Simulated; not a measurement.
# Run report: Si$_{2}$H$_{6}$, geometry relaxation

Si$_{2}$H$_{6}$, computed with RKS PBE0-D4/def2-TZVP.

Figures and captions count atoms from 1; the log counts them from 0 in places.

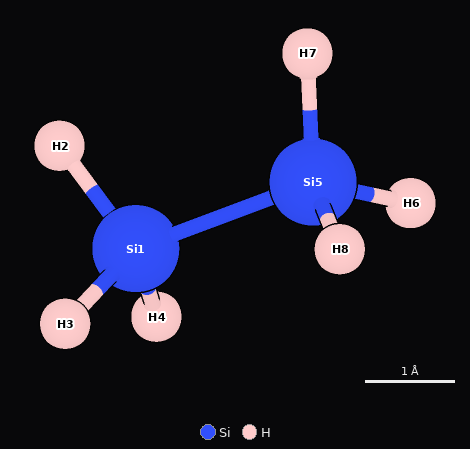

Fig. 1: The structure as given in the input (ball-and-stick view, seen at a tilt; atoms are numbered from 1 in the order of the input). Bond lengths as drawn: H–Si 1.48 to 1.50 Å and Si–Si 2.34 Å.

**The input**
```yaml
crystal:
  periodic: [false, false, false]
  atoms:
    - {symbol: Si, position_ang: [-0.440944, -0.540370, 1.213139]}
    - {symbol: H, position_ang: [0.666982, 0.435691, 1.465331]}
    - {symbol: H, position_ang: [0.173642, -1.756101, 0.617829]}
    - {symbol: H, position_ang: [-0.978505, -0.903158, 2.553094]}
    - {symbol: Si, position_ang: [-2.078955, 0.419289, -0.163146]}
    - {symbol: H, position_ang: [-3.282131, 0.700316, 0.670526]}
    - {symbol: H, position_ang: [-1.600034, 1.701811, -0.733029]}
    - {symbol: H, position_ang: [-2.466797, -0.520542, -1.243083]}
basis:
  gaussian: {orbitals: def2-TZVP}
hamiltonian: {xc: pbe0, dispersion: d4}
relax: {f_tol: 0.005, max_steps: 200}
```

Machine: 8 threads of Intel Xeon @ 2.50GHz, 180 GiB of memory available, shared host.

Command:
```bash
dft run in.yaml --threads 8 --pin off --events-out ev --progress --plain --max-ram 19148MiB
```

**Output**
```
Functional definition: PBE0
  name "PBE0"
  cite "Adamo & Barone, J. Chem. Phys. 110, 6158 (1999) doi:10.1063/1.478522"
  cite "Perdew, Burke & Ernzerhof, Phys. Rev. Lett. 77, 3865 (1996) doi:10.1103/PhysRevLett.77.3865"
  parent pbe
  parameter a = 0.25
  parameter kappa = 0.804
  parameter beta = 0.06672455060314922
  exchange = (1 - a)*pbe_x(kappa = kappa, mu = beta*pi^2/3) + a*exact_x
  correlation = pbe_c(beta = beta)
800 factors; their error is unknown
mean field evaluation 1: about -15845.6928 eV, gradient 1.1e1 eV
mean field evaluation 2: about -15846.0522 eV, gradient 4.6e0 eV
mean field evaluation 4: about -15846.1135 eV, gradient 1.9e-1 eV
mean field evaluation 8: about -15846.1798 eV, gradient 1.5e-2 eV
mean field -15846.17984936 eV, -582.3363685376 hartree, gradient 5.7e-5 eV, S^2 0.000000; 0 other end points of the search recorded, 0 dependent functions left out
the calculation of the forces begins
reference -15846.17988274 eV, -582.3363697641 hartree; 17, 17 occupied and 93, 93 virtual orbitals, 800 factors
relax step   1: F+E_penalty+E_count = -15846.28902165 eV  Δ(F+E_penalty+E_count) = +0.000e0 eV  max|allowed force component| = 3.639e-1 eV/Å  Δτ_max = 0.0000 Å  (20 SCF iters, accepted)
these checks for a lower state are left out or cut short: starts, cluster_reference, orbital_swaps, neighbouring_geometries, increment
800 factors; their error is unknown
mean field evaluation 16: about -15846.1892 eV, gradient 1.0e-1 eV
mean field -15846.18919266 eV, -582.3367118973 hartree, gradient 6.5e-5 eV, S^2 0.000000; 0 other end points of the search recorded, 0 dependent functions left out
[... from here on the field's lines of each further geometry are left out, up to the last ...]
relax step   2: F+E_penalty+E_count = -15846.29849257 eV  Δ(F+E_penalty+E_count) = -9.471e-3 eV  max|allowed force component| = 7.615e-2 eV/Å  Δτ_max = 0.0401 Å  (21 SCF iters, accepted)
relax step   3: F+E_penalty+E_count = -15846.31123457 eV  Δ(F+E_penalty+E_count) = -1.274e-2 eV  max|allowed force component| = 1.290e-2 eV/Å  Δτ_max = 0.1441 Å  (23 SCF iters, accepted)
relax step   4: F+E_penalty+E_count = -15846.31270319 eV  Δ(F+E_penalty+E_count) = -1.469e-3 eV  max|allowed force component| = 1.573e-2 eV/Å  Δτ_max = 0.0169 Å  (21 SCF iters, accepted)
relax step   5: F+E_penalty+E_count = -15846.31412669 eV  Δ(F+E_penalty+E_count) = -1.424e-3 eV  max|allowed force component| = 2.417e-1 eV/Å  Δτ_max = 0.1950 Å  (23 SCF iters, accepted)
relax step   6: F+E_penalty+E_count = -15846.32706916 eV  Δ(F+E_penalty+E_count) = -1.294e-2 eV  max|allowed force component| = 9.662e-2 eV/Å  Δτ_max = 0.0307 Å  (22 SCF iters, accepted)
relax step   7: F+E_penalty+E_count = -15846.33554108 eV  Δ(F+E_penalty+E_count) = -8.472e-3 eV  max|allowed force component| = 8.053e-3 eV/Å  Δτ_max = 0.0971 Å  (19 SCF iters, accepted)
relax step   8: F+E_penalty+E_count = -15846.32862365 eV  Δ(F+E_penalty+E_count) = +6.917e-3 eV  max|allowed force component| = 1.968e-1 eV/Å  Δτ_max = 0.1957 Å  (23 SCF iters, rejected (line search))
relax step   9: F+E_penalty+E_count = -15846.33803616 eV  Δ(F+E_penalty+E_count) = -2.495e-3 eV  max|allowed force component| = 7.602e-2 eV/Å  Δτ_max = 0.0641 Å  (20 SCF iters, accepted)
relax step  10: F+E_penalty+E_count = -15846.33914834 eV  Δ(F+E_penalty+E_count) = -1.112e-3 eV  max|allowed force component| = 5.404e-2 eV/Å  Δτ_max = 0.0976 Å  (22 SCF iters, accepted)
relax step  11: F+E_penalty+E_count = -15846.33967062 eV  Δ(F+E_penalty+E_count) = -5.223e-4 eV  max|allowed force component| = 4.287e-2 eV/Å  Δτ_max = 0.0283 Å  (21 SCF iters, accepted)
relax step  12: F+E_penalty+E_count = -15846.34004851 eV  Δ(F+E_penalty+E_count) = -3.779e-4 eV  max|allowed force component| = 8.254e-4 eV/Å  Δτ_max = 0.0103 Å  (22 SCF iters, accepted)
the calculation of the forces begins
reference -15846.23064576 eV, -582.3382352709 hartree; 17, 17 occupied and 93, 93 virtual orbitals, 800 factors
relax step  13: F+E_penalty+E_count = -15846.34006337 eV  Δ(F+E_penalty+E_count) = -1.485e-5 eV  max|allowed force component| = 1.680e-3 eV/Å  Δτ_max = 0.0084 Å  (22 SCF iters, accepted)
```

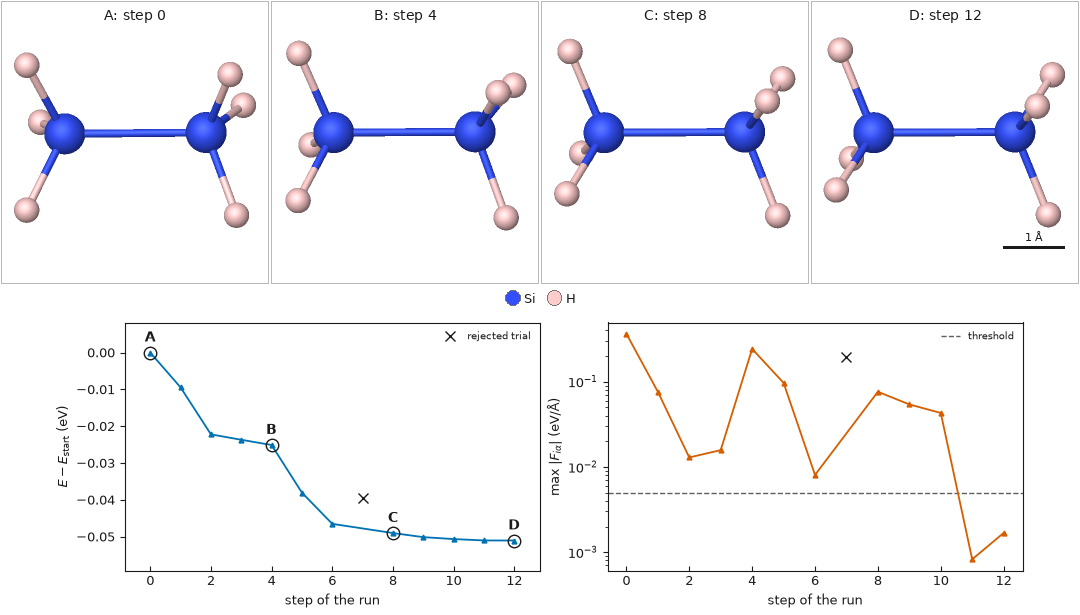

Fig. 2: Frames of the relaxation (ball-and-stick view, seen on its broad side) above the curves, on which the letters mark them (the first geometry is step 0 here and step 1 in the log).

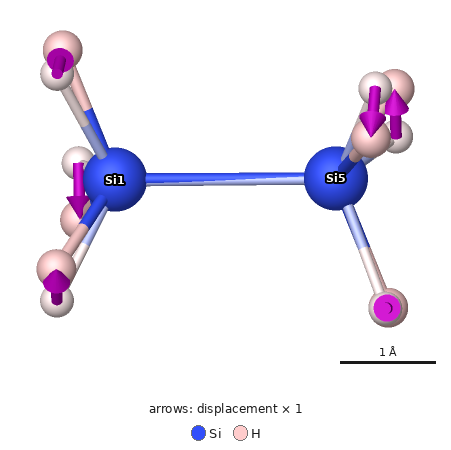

Fig. 3: Start (faint) and end (solid) with the displacements as pink arrows, at true length (ball-and-stick view, seen on its broad side). The two geometries are laid on each other by the best rigid fit. After 12 geometry steps the energy has fallen by 0.051 eV. The largest force component goes from 0.36 to 0.0017 eV/Å. The line search rejected the trial step at point 7 (counted from 0) and went back. The largest moves after the best rigid fit, 0.60 Å, are those of H4 and H7. Largest moves by element: H 0.60 Å, Si 0.03 Å. Among the contacts that change: Si1–H2 1.498 → 1.488 Å, Si1–Si5 2.345 → 2.338 Å, Si5–H7 1.483 → 1.488 Å. Among the angles that change: H2–Si1–H4 105.9° → 108.7°, H3–Si1–Si5 112.9° → 110.3°, Si1–Si5–H6 108.2° → 110.3°. (Atoms are counted from 1 in the order of the input.)

```
800 factors; their error is unknown
mean field -15846.23061236 eV, -582.3382340432 hartree, gradient 6.1e-5 eV, S^2 0.000000; 1 other end points of the search recorded, 0 dependent functions left out
the calculation of the forces begins
reference -15846.23064576 eV, -582.3382352709 hartree; 17, 17 occupied and 93, 93 virtual orbitals, 800 factors
Total energy: -15846.34009677 eV, -582.3422575214 hartree
Atom 0 at    -0.424419    -0.528109     1.228058 Å, force     0.000704    -0.000439     0.000963 eV/Å
Atom 1 at     0.341332     0.541520     1.922904 Å, force    -0.000788    -0.001680    -0.000750 eV/Å
Atom 2 at     0.520233    -1.334552     0.409198 Å, force    -0.000850     0.000920     0.001202 eV/Å
Atom 3 at    -1.042034    -1.413195     2.251985 Å, force     0.001156     0.000892    -0.000937 eV/Å
Atom 4 at    -2.077262     0.412346    -0.132884 Å, force    -0.000730     0.000572    -0.000626 eV/Å
Atom 5 at    -3.022314     1.218271     0.686029 Å, force     0.000936    -0.000912    -0.001194 eV/Å
Atom 6 at    -1.459711     1.297907    -1.156411 Å, force    -0.000976    -0.000705     0.000714 eV/Å
Atom 7 at    -2.842568    -0.657252    -0.828219 Å, force     0.000548     0.001352     0.000627 eV/Å
Dipole moment:     0.000006    -0.000002     0.000005 e Å
```

**Trajectory as extended XYZ (Å, eV, eV/Å), 13 frames, from step=1 to step=13**
```
8
Properties=species:S:1:pos:R:3:forces:R:3 step=1 energy=-15846.28902
Si   -0.4409   -0.5404    1.2131    0.3639   0.1328   0.2032
H     0.6670    0.4357    1.4653   -0.1271  -0.0613  -0.0827
H     0.1736   -1.7561    0.6178   -0.0558  -0.0174  -0.0655
H    -0.9785   -0.9032    2.5531   -0.1076  -0.0283  -0.0652
Si   -2.0790    0.4193   -0.1631   -0.1193  -0.0638   0.2509
H    -3.2821    0.7003    0.6705    0.0149   0.0135  -0.0633
H    -1.6000    1.7018   -0.7330    0.0343   0.0122  -0.0889
H    -2.4668   -0.5205   -1.2431   -0.0032   0.0123  -0.0885
8
Properties=species:S:1:pos:R:3:forces:R:3 step=2 energy=-15846.29849
Si   -0.4112   -0.5305    1.2266   -0.0510   0.0019   0.0351
H     0.6841    0.4546    1.4604   -0.0638  -0.0583   0.0051
H     0.1649   -1.7487    0.5948    0.0081   0.0260   0.0132
H    -1.0140   -0.9094    2.5355    0.0761  -0.0089  -0.0182
Si   -2.0816    0.4052   -0.1335    0.0028   0.0485  -0.0010
H    -3.2998    0.7095    0.6670    0.0362  -0.0034  -0.0030
H    -1.5852    1.6705   -0.7338   -0.0089   0.0330  -0.0299
H    -2.4639   -0.5143   -1.2363    0.0003  -0.0389  -0.0013
8
Properties=species:S:1:pos:R:3:forces:R:3 step=3 energy=-15846.31123
Si   -0.4212   -0.5304    1.2305   -0.0027   0.0018  -0.0023
H     0.6070    0.4867    1.5778   -0.0103   0.0063   0.0101
H     0.2501   -1.6589    0.5318    0.0067   0.0094  -0.0099
H    -1.0194   -1.0456    2.4910   -0.0048  -0.0129  -0.0051
Si   -2.0801    0.4141   -0.1359    0.0021  -0.0016   0.0021
H    -3.2457    0.8418    0.6832    0.0076   0.0126   0.0054
H    -1.5471    1.6026   -0.8537    0.0080  -0.0065  -0.0109
H    -2.5504   -0.5733   -1.1441   -0.0066  -0.0091   0.0106
8
Properties=species:S:1:pos:R:3:forces:R:3 step=4 energy=-15846.31270
Si   -0.4211   -0.5300    1.2309   -0.0157  -0.0008  -0.0072
H     0.5978    0.4922    1.5900   -0.0064   0.0032   0.0142
H     0.2587   -1.6480    0.5233    0.0104   0.0118  -0.0040
H    -1.0232   -1.0602    2.4837    0.0028  -0.0110  -0.0085
Si   -2.0800    0.4140   -0.1351    0.0092   0.0011  -0.0002
H    -3.2386    0.8563    0.6862    0.0078   0.0128   0.0009
H    -1.5409    1.5925   -0.8657    0.0022  -0.0115  -0.0076
H    -2.5595   -0.5799   -1.1326   -0.0103  -0.0056   0.0123
8
Properties=species:S:1:pos:R:3:forces:R:3 step=5 energy=-15846.31413
Si   -0.4264   -0.5281    1.2320    0.1352  -0.1074   0.0956
H     0.4909    0.5443    1.7438   -0.1342  -0.1947  -0.0568
H     0.3751   -1.5219    0.4367   -0.1215   0.1963   0.1773
H    -1.0514   -1.2346    2.4039    0.1315   0.1258  -0.2339
Si   -2.0783    0.4170   -0.1335   -0.1230   0.0696  -0.1374
H    -3.1571    1.0313    0.7137    0.1819  -0.0927  -0.1865
H    -1.4790    1.4825   -1.0136   -0.1477  -0.2386   0.1759
H    -2.6805   -0.6537   -1.0024    0.0778   0.2417   0.1658
8
Properties=species:S:1:pos:R:3:forces:R:3 step=6 energy=-15846.32707
Si   -0.4218   -0.5281    1.2310    0.0577  -0.0658   0.0468
H     0.5050    0.5247    1.7370   -0.0597  -0.0305  -0.0173
H     0.3780   -1.5279    0.4634   -0.0499   0.0725   0.0317
H    -1.0384   -1.2176    2.4021    0.0246   0.0326  -0.0766
Si   -2.0791    0.4134   -0.1321   -0.0718   0.0491  -0.0966
H    -3.1655    1.0168    0.6935    0.0769  -0.0244  -0.0228
H    -1.4989    1.4820   -0.9992   -0.0218  -0.0822   0.0586
H    -2.6860   -0.6263   -1.0152    0.0438   0.0487   0.0762
8
Properties=species:S:1:pos:R:3:forces:R:3 step=7 energy=-15846.33554
Si   -0.4240   -0.5283    1.2286    0.0005  -0.0004   0.0002
H     0.4381    0.5376    1.8062   -0.0069   0.0011   0.0070
H     0.4308   -1.4537    0.4374    0.0052   0.0074  -0.0025
H    -1.0460   -1.2923    2.3433   -0.0006  -0.0075  -0.0057
Si   -2.0778    0.4128   -0.1332    0.0000  -0.0001  -0.0002
H    -3.1064    1.0934    0.6983    0.0057   0.0081   0.0006
H    -1.4779    1.4113   -1.0584    0.0021  -0.0065  -0.0064
H    -2.7435   -0.6438   -0.9415   -0.0060  -0.0021   0.0071
8
Properties=species:S:1:pos:R:3:forces:R:3 step=8 energy=-15846.32862 accepted=F
Si   -0.4233   -0.5269    1.2269    0.1684  -0.0991   0.1672
H     0.3224    0.5516    1.9615   -0.1278  -0.1968  -0.1315
H     0.5523   -1.3068    0.3934   -0.1578   0.1243   0.1448
H    -1.0485   -1.4519    2.2319    0.1222   0.1538  -0.1607
Si   -2.0768    0.4102   -0.1305   -0.1828   0.1266  -0.1522
H    -3.0078    1.2593    0.6876    0.1578  -0.1483  -0.1391
H    -1.4484    1.2702   -1.1887   -0.1101  -0.1323   0.1657
H    -2.8767   -0.6687   -0.8014    0.1301   0.1718   0.1058
8
Properties=species:S:1:pos:R:3:forces:R:3 step=9 energy=-15846.33804
Si   -0.4280   -0.5269    1.2258    0.0755  -0.0362   0.0564
H     0.3942    0.5427    1.8527   -0.0030   0.0003   0.0056
H     0.4662   -1.4032    0.4222    0.0038   0.0038  -0.0020
H    -1.0479   -1.3426    2.3044   -0.0032  -0.0041  -0.0050
Si   -2.0736    0.4110   -0.1308   -0.0760   0.0370  -0.0556
H    -3.0683    1.1446    0.6973    0.0030   0.0056  -0.0001
H    -1.4670    1.3639   -1.0988    0.0043  -0.0052  -0.0026
H    -2.7824   -0.6525   -0.8922   -0.0044  -0.0012   0.0034
8
Properties=species:S:1:pos:R:3:forces:R:3 step=10 energy=-15846.33915
Si   -0.4250   -0.5269    1.2269    0.0251  -0.0161   0.0292
H     0.3348    0.5471    1.9287   -0.0247  -0.0540  -0.0252
H     0.5238   -1.3272    0.4014   -0.0283   0.0266   0.0426
H    -1.0483   -1.4195    2.2452    0.0394   0.0301  -0.0313
Si   -2.0779    0.4119   -0.1326   -0.0155   0.0159  -0.0126
H    -3.0167    1.2254    0.6918    0.0285  -0.0303  -0.0496
H    -1.4510    1.2907   -1.1604   -0.0439  -0.0264   0.0288
H    -2.8464   -0.6645   -0.8203    0.0195   0.0540   0.0181
8
Properties=species:S:1:pos:R:3:forces:R:3 step=11 energy=-15846.33967
Si   -0.4252   -0.5297    1.2293    0.0381  -0.0066   0.0192
H     0.3514    0.5408    1.9139   -0.0154  -0.0164  -0.0137
H     0.5136   -1.3486    0.4134   -0.0187   0.0177   0.0087
H    -1.0378   -1.4059    2.2661   -0.0036   0.0218  -0.0293
Si   -2.0760    0.4136   -0.1337   -0.0429   0.0110  -0.0216
H    -3.0322    1.2089    0.6853    0.0217  -0.0167  -0.0072
H    -1.4664    1.3130   -1.1524    0.0061  -0.0243   0.0282
H    -2.8341   -0.6552   -0.8412    0.0146   0.0135   0.0157
8
Properties=species:S:1:pos:R:3:forces:R:3 step=12 energy=-15846.34005
Si   -0.4244   -0.5282    1.2281    0.0002  -0.0001   0.0001
H     0.3468    0.5415    1.9166   -0.0006   0.0001   0.0002
H     0.5155   -1.3413    0.4107    0.0001   0.0007  -0.0002
H    -1.0423   -1.4068    2.2574   -0.0002  -0.0001  -0.0008
Si   -2.0773    0.4124   -0.1330   -0.0002   0.0002  -0.0001
H    -3.0271    1.2115    0.6869    0.0006   0.0003   0.0000
H    -1.4607    1.3045   -1.1513    0.0003  -0.0008   0.0001
H    -2.8373   -0.6567   -0.8347   -0.0002  -0.0001   0.0007
8
Properties=species:S:1:pos:R:3:forces:R:3 step=13 energy=-15846.34006
Si   -0.4244   -0.5281    1.2281    0.0007  -0.0004   0.0010
H     0.3413    0.5415    1.9229   -0.0008  -0.0017  -0.0008
H     0.5202   -1.3346    0.4092   -0.0008   0.0009   0.0012
H    -1.0420   -1.4132    2.2520    0.0012   0.0009  -0.0009
Si   -2.0773    0.4123   -0.1329   -0.0007   0.0006  -0.0006
H    -3.0223    1.2183    0.6860    0.0009  -0.0009  -0.0012
H    -1.4597    1.2979   -1.1564   -0.0010  -0.0007   0.0007
H    -2.8426   -0.6573   -0.8282    0.0005   0.0014   0.0006
```

**Results in brief**

```tsv
quantity	value
outcome	converged
total energy	−15846.3401 eV
mean-field energy	−15846.2306 eV
dispersion energy	−0.1095 eV
SCF solution under orbital rotations	stable
largest force (length of the vector) at the end	0.002 eV/Å
dipole moment	0.00 D
wall time	31 s (CPU time 84 s)
peak memory	0.62 GiB
```
